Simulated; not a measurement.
# BSi+ (triplet): from Hartree-Fock to the top rungs at distance Si1–B2 = 2.954 Å, cc-pVDZ

Aim: climb from Hartree-Fock through coupled cluster and multireference methods for BSi+ (triplet) at one geometry and basis, and see what each rung misses.

Program: an electronic-structure code, Gaussian basis. Level of theory: cc-pVDZ, core rule «outside noble gas», up to 6 orbitals frozen. These are calculated values, not measurements.

To be run: UHF; CCSD(T) on ROHF; CCSD(T) on UHF; BCCD(T) on ROHF; CISD; CCSDT(Q) on ROHF; CCSDT(Q) on UHF; CASSCF and MRCISD+Q, 4 electrons in 4 orbitals; CASSCF and NEVPT2, 4 electrons in 4 orbitals; CASSCF and MRCISD+Q, 6 electrons in 8 orbitals; CASSCF and NEVPT2, 6 electrons in 8 orbitals; Full CI.

17 further runs of the same task are left out: 1 for a known fault of the program, 13 that didn't finish, 3 set aside as unsound or not needed.

## 1. What is computed

The geometry derives from a PBE0/def2-TZVP stationary point (not a proven minimum). One bond is set to the value named and the two fragments are kept rigid.

2 atoms, charge 1, spin multiplicity 3.

Atoms are counted from 1 here; the program's logs count them from 0.

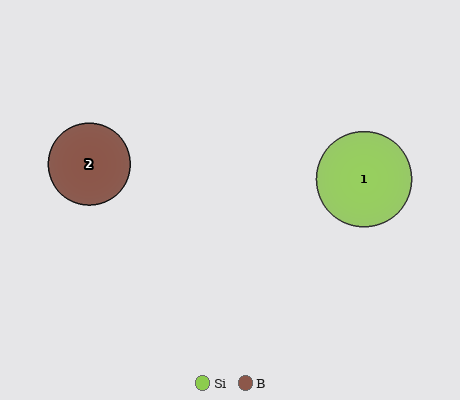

The geometry (silicon green, boron brown); atoms are numbered from 1 in the order of the file.

In the tables R marks a restricted open-shell determinant and U an unrestricted one; 'pair' is the active space of 4 electrons in 4 orbitals; 'valence' is the active space of 6 electrons in 8 orbitals; energies count from the table's Hartree-Fock row.

## 2. UHF

in.yaml reads:

```yaml
crystal:
  periodic: [false, false, false]
  atoms:
    - {symbol: Si, position_ang: [0.000000, 0.000000, 0.000000]}
    - {symbol: B, position_ang: [0.000000, 0.000000, 2.954000]}
basis:
  gaussian: {orbitals: cc-pVDZ}
total_charge: 1
magnetization: {spin_polarized: true, initial_magnetization: 2}
hamiltonian: {xc: hf}
output: {orbitals: {seedname: orbitals}}
```

Command:

```
$ dft run in.yaml --threads 1 --pin off --events-out ev --progress --plain --max-ram 2393MiB
```

What it wrote:

```text
Functional definition: HF
  name "HF"
  cite "Fock, Z. Phys. 61, 126 (1930) doi:10.1007/BF01340294"
  parent pbe
  exchange = exact_x
  correlation = 0
318 factors; integrals over basis functions are off by at most 1.2e-3 eV
mean field evaluation 1: about -8520.3641 eV, gradient 4.6e0 eV
mean field evaluation 2: about -8520.3938 eV, gradient 4.6e0 eV
mean field evaluation 4: about -8520.9221 eV, gradient 1.4e0 eV
mean field evaluation 8: about -8521.1065 eV, gradient 1.7e-1 eV
mean field evaluation 16: about -8513.5098 eV, gradient 1.3e1 eV
mean field evaluation 32: about -8520.8420 eV, gradient 1.0e0 eV
mean field evaluation 64: about -8520.0249 eV, gradient 4.1e0 eV
mean field evaluation 96: about -8519.2277 eV, gradient 6.5e0 eV
mean field evaluation 128: about -8508.3420 eV, gradient 1.9e1 eV
mean field -8521.10863725 eV, -313.1449666040 hartree, gradient 1.3e-5 eV, S^2 2.053632; 0 other end points of the search recorded, 0 dependent functions left out
reference -8521.10863725 eV, -313.1449666040 hartree; 10, 8 occupied and 22, 24 virtual orbitals, 318 factors
Total energy: -8521.10863725 eV, -313.1449666040 hartree
```

Wall time 0.36 s (1 thread of Arm Neoverse V1, shared host).

From the report: ⟨S²⟩ of the determinant 2.054 (pure triplet: 2.00).

## 3. CCSD(T) on ROHF

in.yaml reads:

```yaml
crystal:
  periodic: [false, false, false]
  atoms:
    - {symbol: Si, position_ang: [0.000000, 0.000000, 0.000000]}
    - {symbol: B, position_ang: [0.000000, 0.000000, 2.954000]}
basis:
  gaussian: {orbitals: cc-pVDZ}
total_charge: 1
magnetization: {spin_polarized: false, initial_magnetization: 2}
correlation: {method: ccsd_t, electrons: outside_noble_gas}
```

The command is unchanged.

What it wrote (excerpt; [...] marks lines left out):

```text
Functional definition: HF
  name "HF"
  cite "Fock, Z. Phys. 61, 126 (1930) doi:10.1007/BF01340294"
  parent pbe
[...]
318 factors; integrals over basis functions are off by at most 1.2e-3 eV
[...]
mean field -8520.85435186 eV, -313.1356217884 hartree, gradient 5.7e-6 eV, S^2 2.000000; 17 other end points of the search recorded, 0 dependent functions left out
[...]
determinant -8520.85435186 eV, -313.1356217884 hartree, with singles and doubles -8524.37807519 eV, -313.2651162322 hartree
determinant -8519.86548956 eV, -313.0992817693 hartree, with singles and doubles -8523.33097224 eV, -313.2266359085 hartree
determinant -8519.63725628 eV, -313.0908943509 hartree, with singles and doubles -8522.95403846 eV, -313.2127838478 hartree
determinant -8519.52724693 eV, -313.0868515818 hartree, with singles and doubles -8523.34510654 eV, -313.2271553344 hartree
determinant -8518.96900419 eV, -313.0663365392 hartree, with singles and doubles -8522.29907374 eV, -313.1887143383 hartree
6 core orbitals not correlated: weight in the atoms' cores, before any rotation towards them, 1.000 or more for the frozen orbitals, at most 0.000 for the correlated occupied ones
reference -8520.85435186 eV, -313.1356217884 hartree; 4, 2 occupied and 22, 24 virtual orbitals, 318 factors
second order -2.26296161 eV of doubles, -0.12739787 eV of singles
cycle   1  -3.52153293 eV  change    2.2e-3 eV  update   2.7e-3
[...]
cycle   9  -3.52214731 eV  change    1.6e-6 eV  update   4.8e-6
perturbative correction -0.09553783 eV, -0.0035109505 hartree
Total energy: -8524.47203700 eV, -313.2685692652 hartree
```

It took 2.4 s on 1 thread of Arm Neoverse V1, shared host.

From the report: correlation -3.6177 eV; T1 0.048; largest double amplitude 0.09.

## 4. CCSD(T) on UHF

Edit in.yaml of step 3 so:

```diff
@@ -8,3 +8,3 @@
 total_charge: 1
-magnetization: {spin_polarized: false, initial_magnetization: 2}
+magnetization: {spin_polarized: true, initial_magnetization: 2}
 correlation: {method: ccsd_t, electrons: outside_noble_gas}
```

Launched as before.

What it wrote (excerpt; [...] marks lines left out):

```text
Functional definition: HF
  name "HF"
  cite "Fock, Z. Phys. 61, 126 (1930) doi:10.1007/BF01340294"
  parent pbe
[...]
318 factors; integrals over basis functions are off by at most 1.2e-3 eV
[...]
mean field -8521.10863725 eV, -313.1449666040 hartree, gradient 9.1e-6 eV, S^2 2.053632; 15 other end points of the search recorded, 0 dependent functions left out
determinant -8521.10863725 eV, -313.1449666040 hartree, with singles and doubles -8524.38624542 eV, -313.2654164827 hartree
determinant -8520.09352971 eV, -313.1076620901 hartree, with singles and doubles -8523.30198826 eV, -313.2255707670 hartree
determinant -8519.92268868 eV, -313.1013837981 hartree, with singles and doubles -8522.94874694 eV, -313.2125893879 hartree
determinant -8519.64788601 eV, -313.0912849861 hartree, with singles and doubles -8523.36075243 eV, -313.2277303104 hartree
determinant -8519.15160226 eV, -313.0730468948 hartree, with singles and doubles -8522.30544545 eV, -313.1889484941 hartree
determinant -8518.94631424 eV, -313.0655026989 hartree, with singles and doubles -8522.58576009 eV, -313.1992498671 hartree
6 core orbitals not correlated: weight in the atoms' cores, before any rotation towards them, 1.000 or more for the frozen orbitals, at most 0.000 for the correlated occupied ones
reference -8521.10863725 eV, -313.1449666040 hartree; 4, 2 occupied and 22, 24 virtual orbitals, 318 factors
second order -2.12946387 eV of doubles, -0.00000000 eV of singles
cycle   1  -3.27544256 eV  change    2.2e-3 eV  update   3.1e-3
[...]
cycle  10  -3.27671560 eV  change    4.0e-6 eV  update   4.4e-6
perturbative correction -0.08660428 eV, -0.0031826484 hartree
Total energy: -8524.47195713 eV, -313.2685663297 hartree
```

It took 1.9 s on 1 thread of Arm Neoverse V1, shared host.

From the report: ⟨S²⟩ of the determinant 2.054 (pure triplet: 2.00); correlation -3.3633 eV; T1 0.041; largest double amplitude 0.08.

## 5. BCCD(T) on ROHF

Edit in.yaml of step 4 so:

```diff
@@ -8,3 +8,3 @@
 total_charge: 1
-magnetization: {spin_polarized: true, initial_magnetization: 2}
-correlation: {method: ccsd_t, electrons: outside_noble_gas}
+magnetization: {spin_polarized: false, initial_magnetization: 2}
+correlation: {method: bccd_t, electrons: outside_noble_gas}
```

The command is unchanged.

What it wrote (excerpt; [...] marks lines left out):

```text
Functional definition: HF
  name "HF"
  cite "Fock, Z. Phys. 61, 126 (1930) doi:10.1007/BF01340294"
  parent pbe
[...]
318 factors; integrals over basis functions are off by at most 1.2e-3 eV
[...]
mean field -8520.85435186 eV, -313.1356217884 hartree, gradient 5.7e-6 eV, S^2 2.000000; 17 other end points of the search recorded, 0 dependent functions left out
[...]
determinant -8520.85435186 eV, -313.1356217884 hartree, with singles and doubles -8524.37807519 eV, -313.2651162322 hartree
determinant -8519.86548956 eV, -313.0992817693 hartree, with singles and doubles -8523.33097224 eV, -313.2266359085 hartree
determinant -8519.63725628 eV, -313.0908943509 hartree, with singles and doubles -8522.95403846 eV, -313.2127838478 hartree
determinant -8519.52724693 eV, -313.0868515818 hartree, with singles and doubles -8523.34510654 eV, -313.2271553344 hartree
determinant -8518.96900419 eV, -313.0663365392 hartree, with singles and doubles -8522.29907374 eV, -313.1887143383 hartree
6 core orbitals not correlated: weight in the atoms' cores, before any rotation towards them, 1.000 or more for the frozen orbitals, at most 0.000 for the correlated occupied ones
reference -8520.85435186 eV, -313.1356217884 hartree; 4, 2 occupied and 22, 24 virtual orbitals, 318 factors
second order -2.26296161 eV of doubles, -0.12739787 eV of singles
cycle   1  -3.53594932 eV  change   -1.2e-2 eV  update   1.2e-2
[...]
cycle  13  -3.52672690 eV  change   -3.1e-6 eV  update   3.1e-6
perturbative correction -0.09418538 eV, -0.0034612489 hartree
Total energy: -8524.47526414 eV, -313.2686878603 hartree
```

It took 2.6 s on 1 thread of Arm Neoverse V1, shared host.

From the report: correlation -3.6209 eV; largest double amplitude 0.08.

## 6. CISD

Edit in.yaml of step 5 so:

```diff
@@ -9,2 +9,2 @@
 magnetization: {spin_polarized: false, initial_magnetization: 2}
-correlation: {method: bccd_t, electrons: outside_noble_gas}
+correlation: {active_space: {ras: {orbitals: [2, 2, 22], electrons: 6, max_holes: 2, max_particles: 2}, fixed_orbitals: true}}
```

Launched as before.

What it wrote (excerpt; [...] marks lines left out):

```text
Functional definition: HF
  name "HF"
  cite "Fock, Z. Phys. 61, 126 (1930) doi:10.1007/BF01340294"
  parent pbe
[...]
318 factors; integrals over basis functions are off by at most 1.2e-3 eV
[...]
mean field -8520.85435186 eV, -313.1356217884 hartree, gradient 5.7e-6 eV, S^2 2.000000; 15 other end points of the search recorded, 0 dependent functions left out
reference -8520.85435186 eV, -313.1356217884 hartree; 10, 8 occupied and 22, 24 virtual orbitals, 318 factors
state -8524.17125142 eV, -313.2575155990 hartree
Total energy: -8524.17125142 eV, -313.2575155990 hartree
```

Wall time 1.1 s (1 thread of Arm Neoverse V1, shared host).

From the report: 5,296 determinants.

## 7. CCSDT(Q) on ROHF

Edit in.yaml of step 6 so:

```diff
@@ -9,2 +9,2 @@
 magnetization: {spin_polarized: false, initial_magnetization: 2}
-correlation: {active_space: {ras: {orbitals: [2, 2, 22], electrons: 6, max_holes: 2, max_particles: 2}, fixed_orbitals: true}}
+correlation: {method: ccsdt_q, electrons: outside_noble_gas}
```

Launched as before.

What it wrote (excerpt; [...] marks lines left out):

```text
Functional definition: HF
  name "HF"
  cite "Fock, Z. Phys. 61, 126 (1930) doi:10.1007/BF01340294"
  parent pbe
[...]
570 factors; integrals over basis functions are off by at most 1.6e-7 eV
[...]
mean field -8520.85435827 eV, -313.1356220237 hartree, gradient 5.7e-6 eV, S^2 2.000000; 17 other end points of the search recorded, 0 dependent functions left out
[...]
determinant -8520.85435827 eV, -313.1356220237 hartree, with singles and doubles -8524.37809271 eV, -313.2651168761 hartree
determinant -8519.86550716 eV, -313.0992824160 hartree, with singles and doubles -8523.33099934 eV, -313.2266369045 hartree
determinant -8519.63727518 eV, -313.0908950453 hartree, with singles and doubles -8522.95407087 eV, -313.2127850386 hartree
determinant -8519.52726635 eV, -313.0868522953 hartree, with singles and doubles -8523.34512952 eV, -313.2271561791 hartree
determinant -8518.96901676 eV, -313.0663370014 hartree, with singles and doubles -8522.29910073 eV, -313.1887153299 hartree
6 core orbitals not correlated: weight in the atoms' cores, before any rotation towards them, 1.000 or more for the frozen orbitals, at most 0.000 for the correlated occupied ones
reference -8520.85435827 eV, -313.1356220237 hartree; 4, 2 occupied and 22, 24 virtual orbitals, 570 factors
second order -2.26297651 eV of doubles, -0.12739826 eV of singles
cycle   1  -3.07197423 eV  change   -6.8e-1 eV  update   9.3e-2
[...]
cycle  21  -3.66515990 eV  change    3.6e-7 eV  update   7.0e-7
perturbative correction -0.00533368 eV, -0.0001960092 hartree
Total energy: -8524.52485184 eV, -313.2705101747 hartree
```

Run time: 6.5 s. Hardware: 1 thread of Arm Neoverse V1, shared host.

From the report: correlation -3.6705 eV; T1 0.060; largest double amplitude 0.14.

## 8. CCSDT(Q) on UHF

Edit in.yaml of step 7 so:

```diff
@@ -8,3 +8,3 @@
 total_charge: 1
-magnetization: {spin_polarized: false, initial_magnetization: 2}
+magnetization: {spin_polarized: true, initial_magnetization: 2}
 correlation: {method: ccsdt_q, electrons: outside_noble_gas}
```

Launched as before.

What it wrote (excerpt; [...] marks lines left out):

```text
Functional definition: HF
  name "HF"
  cite "Fock, Z. Phys. 61, 126 (1930) doi:10.1007/BF01340294"
  parent pbe
[...]
570 factors; integrals over basis functions are off by at most 1.6e-7 eV
[...]
mean field -8521.10864441 eV, -313.1449668673 hartree, gradient 9.1e-6 eV, S^2 2.053632; 15 other end points of the search recorded, 0 dependent functions left out
determinant -8521.10864441 eV, -313.1449668673 hartree, with singles and doubles -8524.38626197 eV, -313.2654170907 hartree
determinant -8520.09354722 eV, -313.1076627333 hartree, with singles and doubles -8523.30201797 eV, -313.2255718589 hartree
determinant -8519.92270744 eV, -313.1013844875 hartree, with singles and doubles -8522.94877816 eV, -313.2125905351 hartree
determinant -8519.64790445 eV, -313.0912856640 hartree, with singles and doubles -8523.36077558 eV, -313.2277311612 hartree
determinant -8519.15162025 eV, -313.0730475559 hartree, with singles and doubles -8522.30547257 eV, -313.1889494907 hartree
determinant -8518.94632056 eV, -313.0655029315 hartree, with singles and doubles -8522.58578093 eV, -313.1992506330 hartree
6 core orbitals not correlated: weight in the atoms' cores, before any rotation towards them, 1.000 or more for the frozen orbitals, at most 0.000 for the correlated occupied ones
reference -8521.10864441 eV, -313.1449668673 hartree; 4, 2 occupied and 22, 24 virtual orbitals, 570 factors
second order -2.12947666 eV of doubles, -0.00000000 eV of singles
cycle   1  -2.78681270 eV  change   -6.6e-1 eV  update   9.1e-2
[...]
cycle  25  -3.41097228 eV  change   -1.6e-7 eV  update   1.9e-7
perturbative correction -0.00545698 eV, -0.0002005402 hartree
Total energy: -8524.52507367 eV, -313.2705183269 hartree
```

Wall time 5.5 s (1 thread of Arm Neoverse V1, shared host).

From the report: ⟨S²⟩ of the determinant 2.054 (pure triplet: 2.00); correlation -3.4164 eV; T1 0.054; largest double amplitude 0.13.

## 9. CASSCF and MRCISD+Q, 4 electrons in 4 orbitals

in.yaml reads:

```yaml
crystal:
  periodic: [false, false, false]
  atoms:
    - {symbol: Si, position_ang: [0.000000, 0.000000, 0.000000]}
    - {symbol: B, position_ang: [0.000000, 0.000000, 2.954000]}
basis:
  gaussian: {orbitals: cc-pVDZ}
total_charge: 1
magnetization: {spin_polarized: false, initial_magnetization: 2}
correlation: {method: fic_mrcisd_q, electrons: outside_noble_gas, active_space: {window: {electrons: 4, orbitals: 4}}}
```

Launched as before.

What it wrote (excerpt; [...] marks lines left out):

```text
Functional definition: HF
  name "HF"
  cite "Fock, Z. Phys. 61, 126 (1930) doi:10.1007/BF01340294"
  parent pbe
[...]
318 factors; integrals over basis functions are off by at most 1.2e-3 eV
[...]
mean field -8520.85435186 eV, -313.1356217884 hartree, gradient 5.7e-6 eV, S^2 2.000000; 15 other end points of the search recorded, 0 dependent functions left out
reference -8520.85435186 eV, -313.1356217884 hartree; 10, 8 occupied and 22, 24 virtual orbitals, 318 factors
state -8521.38119969 eV, -313.1549830890 hartree
contracted CI cycle   1: correlation 0.00000000 eV, 0.0000000000 hartree, residual 9.28e0 eV
contracted CI cycle   2: correlation -2.64118269 eV, -0.0970616735 hartree, residual 2.14e0 eV
contracted CI cycle   3: correlation -2.80531220 eV, -0.1030933219 hartree, residual 9.06e-1 eV
contracted CI cycle   4: correlation -2.83355735 eV, -0.1041313121 hartree, residual 4.06e-1 eV
[...]
contracted CI cycle   9: correlation -2.92767056 eV, -0.1075899085 hartree, residual 1.71e-2 eV
contracted CI cycle  10: correlation -2.92768016 eV, -0.1075902614 hartree, residual 7.53e-3 eV
contracted CI cycle  11: correlation -2.92768192 eV, -0.1075903260 hartree, residual 2.77e-3 eV
contracted CI cycle  12: correlation -2.92768216 eV, -0.1075903350 hartree, residual 1.08e-3 eV
contracted CI cycle  13: correlation -2.92768220 eV, -0.1075903363 hartree, residual 3.91e-4 eV
state -8521.25945918 eV, -313.1505092077 hartree; corrected -8524.55680908 eV, -313.2716845817 hartree
state -8521.25945918 eV, -313.1505092077 hartree; corrected -8524.55680908 eV, -313.2716845817 hartree
the orbitals are reached from a further start. From the first start the search ends at -8521.38083733 eV, -313.1549697726 hartree
WARN: the results are in doubt because another end's mean lies 0.122 eV lower, and its corrected mean 0.000 eV higher
Total energy: -8524.55680908 eV, -313.2716845817 hartree
In doubt: another end's mean lies 0.122 eV lower, and its corrected mean 0.000 eV higher
```

Wall time 3 s (1 thread of Arm Neoverse V1, shared host).

From the report: 36 determinants; active occupations 1.95, 1.00, 1.00, 0.05. Mind the lines of doubt at the end of the log.

## 10. CASSCF and NEVPT2, 4 electrons in 4 orbitals

Edit in.yaml of step 9 so:

```diff
@@ -9,2 +9,2 @@
 magnetization: {spin_polarized: false, initial_magnetization: 2}
-correlation: {method: fic_mrcisd_q, electrons: outside_noble_gas, active_space: {window: {electrons: 4, orbitals: 4}}}
+correlation: {method: sc_nevpt2, electrons: outside_noble_gas, active_space: {window: {electrons: 4, orbitals: 4}}}
```

Launched as before.

What it wrote (excerpt; [...] marks lines left out):

```text
Functional definition: HF
  name "HF"
  cite "Fock, Z. Phys. 61, 126 (1930) doi:10.1007/BF01340294"
  parent pbe
[...]
318 factors; integrals over basis functions are off by at most 1.2e-3 eV
[...]
mean field -8520.85435186 eV, -313.1356217884 hartree, gradient 5.7e-6 eV, S^2 2.000000; 15 other end points of the search recorded, 0 dependent functions left out
reference -8520.85435186 eV, -313.1356217884 hartree; 10, 8 occupied and 22, 24 virtual orbitals, 318 factors
state -8521.38119969 eV, -313.1549830890 hartree
state -8521.38119969 eV, -313.1549830890 hartree; corrected -8523.35103482 eV, -313.2273731948 hartree
state -8521.25945918 eV, -313.1505092077 hartree
state -8521.25945918 eV, -313.1505092077 hartree; corrected -8523.31341151 eV, -313.2259905637 hartree
state -8521.38119969 eV, -313.1549830890 hartree; corrected -8523.35103482 eV, -313.2273731948 hartree
Total energy: -8523.35103482 eV, -313.2273731948 hartree
```

Run time: 2.5 s. Hardware: 1 thread of Arm Neoverse V1, shared host.

From the report: 16 determinants; active occupations 1.93, 1.00, 0.99, 0.08.

## 11. CASSCF and MRCISD+Q, 6 electrons in 8 orbitals

in.yaml reads:

```yaml
crystal:
  periodic: [false, false, false]
  atoms:
    - {symbol: Si, position_ang: [0.000000, 0.000000, 0.000000]}
    - {symbol: B, position_ang: [0.000000, 0.000000, 2.954000]}
basis:
  gaussian: {orbitals: cc-pVDZ}
total_charge: 1
magnetization: {spin_polarized: false, initial_magnetization: 2}
correlation: {method: fic_mrcisd_q, electrons: outside_noble_gas, active_space: {window: {electrons: 6, orbitals: 8}, shells: [{species: B, l: s, shell: 2}, {species: B, l: p, shell: 2}, {species: Si, l: s, shell: 3}, {species: Si, l: p, shell: 3}]}}
```

Same command.

What it wrote (excerpt; [...] marks lines left out):

```text
Functional definition: HF
  name "HF"
  cite "Fock, Z. Phys. 61, 126 (1930) doi:10.1007/BF01340294"
  parent pbe
[...]
570 factors; integrals over basis functions are off by at most 1.6e-7 eV
[...]
mean field -8520.85435827 eV, -313.1356220237 hartree, gradient 5.7e-6 eV, S^2 2.000000; 15 other end points of the search recorded, 0 dependent functions left out
reference -8520.85435827 eV, -313.1356220237 hartree; 10, 8 occupied and 22, 24 virtual orbitals, 570 factors
state -8522.73704565 eV, -313.2048095089 hartree
contracted CI cycle   1: correlation 0.00000000 eV, 0.0000000000 hartree, residual 7.57e0 eV
contracted CI cycle   2: correlation -1.65597713 eV, -0.0608560369 hartree, residual 1.67e0 eV
contracted CI cycle   3: correlation -1.71868503 eV, -0.0631605099 hartree, residual 2.96e-1 eV
contracted CI cycle   4: correlation -1.72073208 eV, -0.0632357375 hartree, residual 6.32e-2 eV
contracted CI cycle   5: correlation -1.72082384 eV, -0.0632391099 hartree, residual 1.43e-2 eV
contracted CI cycle   6: correlation -1.72082857 eV, -0.0632392837 hartree, residual 3.14e-3 eV
contracted CI cycle   7: correlation -1.72082881 eV, -0.0632392922 hartree, residual 7.11e-4 eV
state -8522.73704565 eV, -313.2048095089 hartree; corrected -8524.55328098 eV, -313.2715549262 hartree
Total energy: -8524.55328098 eV, -313.2715549262 hartree
Checks for a lower state left out: starts, orbital_swaps
```

Run time: 3.4 s. Hardware: 1 thread of Arm Neoverse V1, shared host.

From the report: 784 determinants; active occupations 1.95, 1.87, 0.99, 0.99, 0.06, 0.06, 0.05, 0.04.

[end of part 1 of 2]
